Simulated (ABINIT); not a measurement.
# Beyond one shot: TiO2 (Rutile), part 3 of 3

How far does self-consistency move the gap of TiO2 (Rutile)?

ABINIT 10.8.3; PBE and many-body steps on it, plane waves. Known limits of the many-body steps: not at the basis limit; coarse k mesh.

So far. Step 8 (evGW0, cycle 4): Against the cycle before, the gap moves by +0.005 eV. Step 11 (evGW, cycle 1): Against G0W0 in ABINIT (4×4×4 mesh, 92 bands, screening to 103.4 eV, Godby-Needs plasmon pole), the gap moves by +0.643 eV.

## 13. Screening, 4×4×4 mesh, 92 bands, screening to 103.4 eV

This step: RPA screening on PBE from quasiparticle energies, plane waves, norm-conserving pseudopotentials.

File run.abi:

```
acell 3*1.0 Angstrom
rprim 
  4.592200000000 0.000000000000 0.000000000000
  0.000000000000 4.592200000000 0.000000000000
  0.000000000000 0.000000000000 2.957400000000
ntypat 2
znucl 22 8
natom 6
typat 1 1 2 2 2 2
xred 
  0.000000000000 0.000000000000 0.000000000000
  0.500000000000 0.500000000000 0.500000000000
  0.304960000000 0.304960000000 0.000000000000
  0.195040000000 0.804960000000 0.500000000000
  0.695040000000 0.695040000000 0.000000000000
  0.804960000000 0.195040000000 0.500000000000
pp_dirpath "pseudos"
pseudos "Ti.upf, O.upf"
ecut 38
ngkpt 4 4 4
nshiftk 1
shiftk 0 0 0
kptopt 1
chksymbreak 0
istwfk *1
occopt 1
irdwfk 1
optdriver 3
nband 92
ecuteps 3.8
inclvkb 2
awtr 1
symchi 1
irdqps 1
gwcalctyp 10
nqptdm 17
qptdm 
  0.2500000000 0.0000000000 0.0000000000
  0.5000000000 0.0000000000 0.0000000000
  0.2500000000 0.2500000000 0.0000000000
  0.5000000000 0.2500000000 0.0000000000
  0.5000000000 0.5000000000 0.0000000000
  0.0000000000 0.0000000000 0.2500000000
  0.2500000000 0.0000000000 0.2500000000
  0.5000000000 0.0000000000 0.2500000000
  0.2500000000 0.2500000000 0.2500000000
  0.5000000000 0.2500000000 0.2500000000
  0.5000000000 0.5000000000 0.2500000000
  0.0000000000 0.0000000000 0.5000000000
  0.2500000000 0.0000000000 0.5000000000
  0.5000000000 0.0000000000 0.5000000000
  0.2500000000 0.2500000000 0.5000000000
  0.5000000000 0.2500000000 0.5000000000
  0.5000000000 0.5000000000 0.5000000000
indata_prefix "in"
outdata_prefix "out"
tmpdata_prefix "tmp"
```

File mrgscr.stdin:

```
2
merged
q0_SCR
out_SCR
1
```

Started as:

```console
$ OMP_NUM_THREADS=1 mpirun -n 4 abinit run.abi > log; mrgscr < mrgscr.stdin
```

Numbers of over 12 decimals in the logs are rounded to 6 here.

What it wrote:

```text
.Version 10.8.3 of ABINIT. v10.8.2 released Aug 2026.

 Symmetries : space group P4_2/m n m (#136); Bravais tP (primitive tetrag.)
[... echo of the input left out ...]
== DATASET  1 ==================================================================
-   mpi_nproc: 4, omp_nthreads: 1 (-1 if OMP is not activated)

--- !DatasetInfo
iteration_state: {dtset: 1, }
dimensions: {natom: 6, nkpt: 18, mband: 92, nsppol: 1, nspinor: 1, nspden: 1, mpw: 4748, }
cutoff_energies: {ecut:  38.0, pawecutdg:  -1.0, }
[...]
q-point number  1        q = ( 0.250000, 0.000000, 0.000000) [r.l.u.]
--------------------------------------------------------------------------------
[... chi0 elements left out ...]
  Average fulfillment of the sum rule on Im[epsilon] for q-point    2 :     68.12  [%]

--------------------------------------------------------------------------------
  q-point number  2        q = ( 0.500000, 0.000000, 0.000000) [r.l.u.]
--------------------------------------------------------------------------------
[... chi0 elements left out ...]
  Average fulfillment of the sum rule on Im[epsilon] for q-point    3 :     62.21  [%]

 [... 15 further q-points ...]
```

Wall time 1.7 min (4 MPI ranks of Arm Neoverse V2, shared host); peak memory 1.6 GiB.

This step gave:

| Item | Value |
| --- | --- |
| plasma frequency | 32.58 eV |
| plane waves in the screening matrix | 145 |

This screening reads the quasiparticle levels of the cycle before.

## 14. evGW, cycle 2

This step: evGW on PBE, plane waves, norm-conserving pseudopotentials.

run.abi: that of step 13 with these lines changed.

```diff
@@ -27,12 +27,10 @@
 irdwfk 1
-optdriver 3
+optdriver 4
 nband 92
-ecuteps 3.8
-inclvkb 2
-awtr 1
-symchi 1
-irdqps 1
 gwcalctyp 10
-nqptdm 17
-qptdm 
+ecutsigx 38
+symsigma 1
+nkptgw 18
+kptgw 
+  0.0000000000 0.0000000000 0.0000000000
   0.2500000000 0.0000000000 0.0000000000
@@ -54,2 +52,25 @@
   0.5000000000 0.5000000000 0.5000000000
+bdgw 
+  13 30
+  13 30
+  13 30
+  13 30
+  13 30
+  13 30
+  13 30
+  13 30
+  13 30
+  13 30
+  13 30
+  13 30
+  13 30
+  13 30
+  13 30
+  13 30
+  13 30
+  13 30
+ecuteps 3.8
+irdscr 1
+ppmodel 1
+irdqps 1
 indata_prefix "in"
```

Started as:

```console
$ OMP_NUM_THREADS=1 mpirun -n 4 abinit run.abi > log
```

What it wrote:

```text
.Version 10.8.3 of ABINIT. v10.8.2 released Aug 2026.

 Symmetries : space group P4_2/m n m (#136); Bravais tP (primitive tetrag.)
[... echo of the input left out ...]
== DATASET  1 ==================================================================
-   mpi_nproc: 4, omp_nthreads: 1 (-1 if OMP is not activated)

--- !DatasetInfo
iteration_state: {dtset: 1, }
dimensions: {natom: 6, nkpt: 18, mband: 92, nsppol: 1, nspinor: 1, nspden: 1, mpw: 4748, }
cutoff_energies: {ecut:  38.0, pawecutdg:  -1.0, }
[...]
.  kptgw no:  3; Maximum DeltaE = (  -0.022  -0.000) for band index:  1
[...]
.  kptgw no: 17; Maximum DeltaE = (  -0.030   0.000) for band index:  1
.  kptgw no: 18; Maximum DeltaE = (  -0.024  -0.000) for band index: 18

== END DATASET(S) ==============================================================
================================================================================

 -outvars: echo values of variables after computation  --------
           etotal      0.0000000000E+00
            nband          92
             nkpt          18
          spgroup         136
 [... the other variables as echoed above ...]

 Calculation completed.
```

The job ended after 5 min (4 MPI ranks; peak memory 2.6 GiB; 20 min of CPU time).

This step gave:

```yaml
quasiparticle_gap_on_the_mesh: 4.091 eV
gap_of_the_density_functional_on_the_mesh: 1.917 eV
k_of_the_valence_top: 0, 0, 0
k_of_the_conduction_bottom: 0.5, 0, 0.5
least_direct_quasiparticle_gap_on_the_computed_points: 4.145 eV
```

Against the cycle before, the gap moves by +0.063 eV.

## 15. Screening, 4×4×4 mesh, 92 bands, screening to 103.4 eV

This step: RPA screening on PBE, plane waves, norm-conserving pseudopotentials.

File run.abi:

```
acell 3*1.0 Angstrom
rprim 
  4.592200000000 0.000000000000 0.000000000000
  0.000000000000 4.592200000000 0.000000000000
  0.000000000000 0.000000000000 2.957400000000
ntypat 2
znucl 22 8
natom 6
typat 1 1 2 2 2 2
xred 
  0.000000000000 0.000000000000 0.000000000000
  0.500000000000 0.500000000000 0.500000000000
  0.304960000000 0.304960000000 0.000000000000
  0.195040000000 0.804960000000 0.500000000000
  0.695040000000 0.695040000000 0.000000000000
  0.804960000000 0.195040000000 0.500000000000
pp_dirpath "pseudos"
pseudos "Ti.upf, O.upf"
ecut 38
ngkpt 4 4 4
nshiftk 1
shiftk 0 0 0
kptopt 1
chksymbreak 0
istwfk *1
occopt 1
irdwfk 1
optdriver 3
nband 92
ecuteps 3.8
inclvkb 2
awtr 1
symchi 1
gwcalctyp 10
mbpt_sciss 2.389 eV
nqptdm 1
qptdm 
  0 0 0
indata_prefix "in"
outdata_prefix "out"
tmpdata_prefix "tmp"
```

What it wrote:

```text
.Version 10.8.3 of ABINIT. v10.8.2 released Aug 2026.

 Symmetries : space group P4_2/m n m (#136); Bravais tP (primitive tetrag.)
[... echo of the input left out ...]
== DATASET  1 ==================================================================
-   mpi_nproc: 4, omp_nthreads: 1 (-1 if OMP is not activated)

--- !DatasetInfo
iteration_state: {dtset: 1, }
dimensions: {natom: 6, nkpt: 18, mband: 92, nsppol: 1, nspinor: 1, nspden: 1, mpw: 4748, }
cutoff_energies: {ecut:  38.0, pawecutdg:  -1.0, }
[...]
[... chi0 elements left out ...]
 For q-point:  0.000010 0.000020 0.000030
  dielectric constant =   6.1798
  dielectric constant without local fields =   6.3898

  Average fulfillment of the sum rule on Im[epsilon] for q-point    1 :     55.08  [%]
[... wings left out ...]
== END DATASET(S) ==============================================================
================================================================================

 -outvars: echo values of variables after computation  --------
           etotal      0.0000000000E+00
            nband          92
             nkpt          18
          spgroup         136
 [... the other variables as echoed above ...]

 Calculation completed.
```

It took 31 s on 4 MPI ranks; peak memory 1.8 GiB.

Numbers from this step:

| Quantity | Value |
| --- | --- |
| ε∞ with local fields, on this mesh, along the program's q direction | 6.180 |
| the same without local fields | 6.390 |
| plasma frequency | 32.58 eV |
| plane waves in the screening matrix | 145 |

This screening uses the functional's bands under a rigid shift, the mean opening of the cycle before.

## 16. Screening, 4×4×4 mesh, 92 bands, screening to 103.4 eV

This step: RPA screening on PBE from quasiparticle energies, plane waves, norm-conserving pseudopotentials.

run.abi: that of step 15 with these lines changed.

```diff
@@ -33,7 +33,23 @@
 symchi 1
+irdqps 1
 gwcalctyp 10
-mbpt_sciss 2.389 eV
-nqptdm 1
+nqptdm 17
 qptdm 
-  0 0 0
+  0.2500000000 0.0000000000 0.0000000000
+  0.5000000000 0.0000000000 0.0000000000
+  0.2500000000 0.2500000000 0.0000000000
+  0.5000000000 0.2500000000 0.0000000000
+  0.5000000000 0.5000000000 0.0000000000
+  0.0000000000 0.0000000000 0.2500000000
+  0.2500000000 0.0000000000 0.2500000000
+  0.5000000000 0.0000000000 0.2500000000
+  0.2500000000 0.2500000000 0.2500000000
+  0.5000000000 0.2500000000 0.2500000000
+  0.5000000000 0.5000000000 0.2500000000
+  0.0000000000 0.0000000000 0.5000000000
+  0.2500000000 0.0000000000 0.5000000000
+  0.5000000000 0.0000000000 0.5000000000
+  0.2500000000 0.2500000000 0.5000000000
+  0.5000000000 0.2500000000 0.5000000000
+  0.5000000000 0.5000000000 0.5000000000
 indata_prefix "in"
```

mrgscr.stdin is that of step 13.

Started as:

```console
$ OMP_NUM_THREADS=1 mpirun -n 4 abinit run.abi > log; mrgscr < mrgscr.stdin
```

What it wrote:

```text
.Version 10.8.3 of ABINIT. v10.8.2 released Aug 2026.

 Symmetries : space group P4_2/m n m (#136); Bravais tP (primitive tetrag.)
[... echo of the input left out ...]
== DATASET  1 ==================================================================
-   mpi_nproc: 4, omp_nthreads: 1 (-1 if OMP is not activated)

--- !DatasetInfo
iteration_state: {dtset: 1, }
dimensions: {natom: 6, nkpt: 18, mband: 92, nsppol: 1, nspinor: 1, nspden: 1, mpw: 4748, }
cutoff_energies: {ecut:  38.0, pawecutdg:  -1.0, }
[...]
q-point number  1        q = ( 0.250000, 0.000000, 0.000000) [r.l.u.]
--------------------------------------------------------------------------------
[... chi0 elements left out ...]
  Average fulfillment of the sum rule on Im[epsilon] for q-point    2 :     68.27  [%]

--------------------------------------------------------------------------------
  q-point number  2        q = ( 0.500000, 0.000000, 0.000000) [r.l.u.]
--------------------------------------------------------------------------------
[... chi0 elements left out ...]
  Average fulfillment of the sum rule on Im[epsilon] for q-point    3 :     62.33  [%]

 [... 15 further q-points ...]
```

Elapsed: 1.8 min, on 4 MPI ranks; peak memory 1.6 GiB.

Numbers from this step:

```
plasma frequency                    : 32.58 eV
plane waves in the screening matrix : 145
```

This screening reads the quasiparticle levels of the cycle before.

## 17. evGW, cycle 3

This step: evGW on PBE, plane waves, norm-conserving pseudopotentials.

run.abi: that of step 16 with these lines changed.

```diff
@@ -27,12 +27,10 @@
 irdwfk 1
-optdriver 3
+optdriver 4
 nband 92
-ecuteps 3.8
-inclvkb 2
-awtr 1
-symchi 1
-irdqps 1
 gwcalctyp 10
-nqptdm 17
-qptdm 
+ecutsigx 38
+symsigma 1
+nkptgw 18
+kptgw 
+  0.0000000000 0.0000000000 0.0000000000
   0.2500000000 0.0000000000 0.0000000000
@@ -54,2 +52,25 @@
   0.5000000000 0.5000000000 0.5000000000
+bdgw 
+  13 30
+  13 30
+  13 30
+  13 30
+  13 30
+  13 30
+  13 30
+  13 30
+  13 30
+  13 30
+  13 30
+  13 30
+  13 30
+  13 30
+  13 30
+  13 30
+  13 30
+  13 30
+ecuteps 3.8
+irdscr 1
+ppmodel 1
+irdqps 1
 indata_prefix "in"
```

Started as:

```console
$ OMP_NUM_THREADS=1 mpirun -n 4 abinit run.abi > log
```

What it wrote:

```text
.Version 10.8.3 of ABINIT. v10.8.2 released Aug 2026.

 Symmetries : space group P4_2/m n m (#136); Bravais tP (primitive tetrag.)
[... echo of the input left out ...]
== DATASET  1 ==================================================================
-   mpi_nproc: 4, omp_nthreads: 1 (-1 if OMP is not activated)

--- !DatasetInfo
iteration_state: {dtset: 1, }
dimensions: {natom: 6, nkpt: 18, mband: 92, nsppol: 1, nspinor: 1, nspden: 1, mpw: 4748, }
cutoff_energies: {ecut:  38.0, pawecutdg:  -1.0, }
[...]
.  kptgw no:  3; Maximum DeltaE = (  -0.007   0.000) for band index:  1
[...]
.  kptgw no: 17; Maximum DeltaE = (  -0.004  -0.000) for band index:  1
.  kptgw no: 18; Maximum DeltaE = (  -0.003  -0.000) for band index:  1

== END DATASET(S) ==============================================================
================================================================================

 -outvars: echo values of variables after computation  --------
           etotal      0.0000000000E+00
            nband          92
             nkpt          18
          spgroup         136
 [... the other variables as echoed above ...]

 Calculation completed.
```

Elapsed: 5 min, on 4 MPI ranks; peak memory 2.6 GiB.

Numbers from this step:

```
quasiparticle gap on the mesh                         : 4.101 eV
gap of the density functional on the mesh             : 1.917 eV
k of the valence top                                  : 0, 0, 0
k of the conduction bottom                            : 0.5, 0, 0.5
least direct quasiparticle gap on the computed points : 4.156 eV
```

Against the cycle before, the gap moves by +0.010 eV.

## 18. The runs together

Times are wall times on 4 MPI ranks of Arm Neoverse V2, shared host, good to a factor of about two. A run's time includes the screening step that it read.

```csv
run,mesh,bands,screening cutoff (eV),DFT gap (eV),gap on the mesh (eV),direct (eV),ε∞ used,time
G0W0,4×4×4,92,103.4,1.917,3.385,3.385,8.61,2.4 min
"evGW0, cycle 1",4×4×4,92,103.4,1.917,3.668,3.784,8.61,7.3 min
"evGW0, cycle 2",4×4×4,92,103.4,1.917,3.611,3.653,8.61,7.3 min
"evGW0, cycle 3",4×4×4,92,103.4,1.917,3.600,3.657,8.61,7.3 min
"evGW0, cycle 4",4×4×4,92,103.4,1.917,3.605,3.659,8.61,7.3 min
"evGW, cycle 1",4×4×4,92,103.4,1.917,4.028,4.085,6.53,7.4 min
"evGW, cycle 2",4×4×4,92,103.4,1.917,4.091,4.145,6.22,7.2 min
"evGW, cycle 3",4×4×4,92,103.4,1.917,4.101,4.156,6.18,7.3 min
```

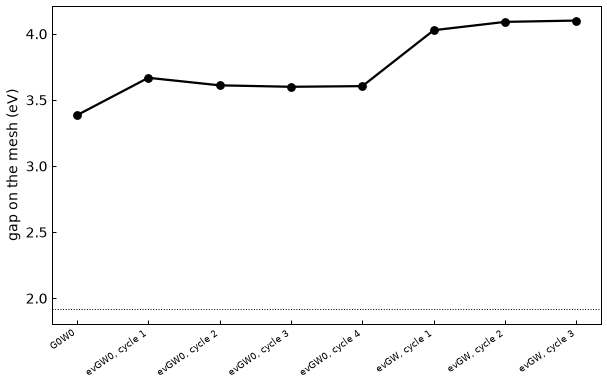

The gap through the cycles; the dotted line is the starting gap.

## 19. Summary of results

| Property | Result |
| --- | --- |
| G0W0 | 3.385 eV |
| evGW0, cycle 1 | 3.668 eV |
| evGW0, cycle 2 | 3.611 eV |
| evGW0, cycle 3 | 3.600 eV |
| evGW0, cycle 4 | 3.605 eV |
| evGW, cycle 1 | 4.028 eV |
| evGW, cycle 2 | 4.091 eV |
| evGW, cycle 3 | 4.101 eV |
| known limits | not at the basis limit; coarse k mesh |

**Reading.** Only the bands that the input lists are updated; the others, empty or deep, keep the functional's energies or take a rigid shift. The evGW loop starts from the last levels of evGW0, so its cycles and time come on top of those. evGW0 ends at 3.61 eV, +0.22 eV from G0W0, after 4 cycles that took 20 min beside the first screening; the last moved the gap by 0.005 eV. evGW ends at 4.10 eV, +0.72 eV from G0W0, after 3 cycles that took 22 min beside the first screening; the last moved the gap by 0.010 eV. The first cycle of evGW0 takes the full correction, without the factor Z, so it overshoots the one-shot value. Against experiment, by evGW, cycle 3: the direct gap of 4.16 eV lies +1.13 eV from the measured 3.03 eV (direct, 1.6 K, quoted 2020); the gap of 4.10 eV lies +1.01 eV from the measured 3.09 ± 0.06 eV (indirect, on SiO2 (quartz particles), 2024); the gap of 4.10 eV lies +0.82 eV from the measured 3.28 eV (optical, 2023); the gap of 4.10 eV lies +1.05 eV from the measured 3.05 eV (kind not stated, quoted 2021). An exciton line or allowed optical edge lies below the quasiparticle gap by the binding energy; a forbidden edge can push the onset above it. These are gaps on the mesh, at modest bands and cutoff. The calculation has static nuclei and no excitons; a measured gap holds zero-point and thermal motion, which mostly lowers it. Bands and cutoff are finite, so the gap is not at the basis limit. The miss can reach some tenths of an eV and take either sign; the mesh is an error of its own. The 4×4×4 mesh is coarse for this cell, which bears on the long-range parts of exchange and screening. In the updated screening the q = 0 part is built from Kohn-Sham bands under a rigid shift, the other q from the quasiparticle levels.

[Paths, hosts, dates, memory and timing lines, banners, echoed tables and standing remarks are left out of the program output.]

[Logs are printed without paths, hosts, clocks, repeated set-up lines and the standing remarks that a program may print on its own settings, such as how far it seeks lower states.]

[Runs of the session that timed out or met a known fault of the program may be left out.]

[Hosts, paths, dates, database ids (printed as entryN), source tags and the programs' standing remarks are cut or masked in the printed files.]

[G0W0 gaps are taken among the corrected bands and points alone; a level outside them can change the order at an edge.]

[Where the unnamed code stands beside ABINIT at settings called matched, ABINIT's density can come from a denser mesh and the files from another edition; pairs whose starting gaps differed by over 0.03 eV were left out, so agreement reads better than it is.]
